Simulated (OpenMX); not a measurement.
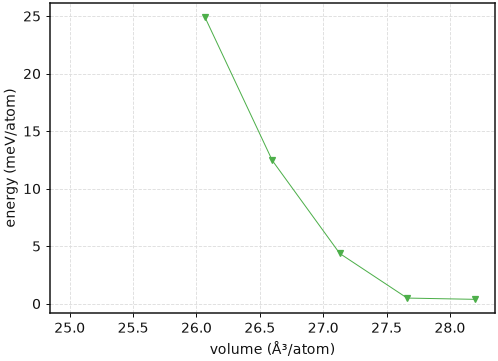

The plot gives the computed energy against volume for SbAs, space group R3m (No. 160).

Cell as given: a = 4.396 Å, b = 4.396 Å, c = 4.396 Å, α = 55.09°, β = 55.09°, γ = 55.09°; 2 atoms.

Computed with OpenMX 3.8.5: DFT in numerical atomic orbitals with pseudopotentials, no spin polarisation; energies at scaled volumes of the given cell, shape and fractions fixed, counted from the fit's minimum, third-order Birch-Murnaghan fit. Level: PBE.

- k mesh: 9×9×9
- occupations: Fermi–Dirac
- smearing width: 0.05 eV
- potentials: OpenMX 2013 PBE set
- program settings: basis precise, basis files Sb Sb7.0-s3p2d2f1, basis files As As7.0-s3p2d2f1, grid cutoff 6802.85 eV, grid points 45-45-45

The points at volume 25.00 Å³/atom and 25.53 Å³/atom are left out of the plot. What values does the calculation give there?

```csv
volume (Å³/atom),energy (meV/atom)
25.00,65.67
25.53,42.43
```

Caveats: shape and atomic fractions are frozen while scaling, which makes layered, chain and framework solids too stiff.

Cost: 7 of the runs behind this (PBE single point; inputs of 2 atoms) took 4.1 to 5 min of wall time each (median 4.3 min), on one thread of Intel Xeon Platinum 8259CL (Skylake/Cascade Lake). Launch command: `openmx SbAs.dat -nt 1 > SbAs.std`. The hosts were shared, so the times are rough.
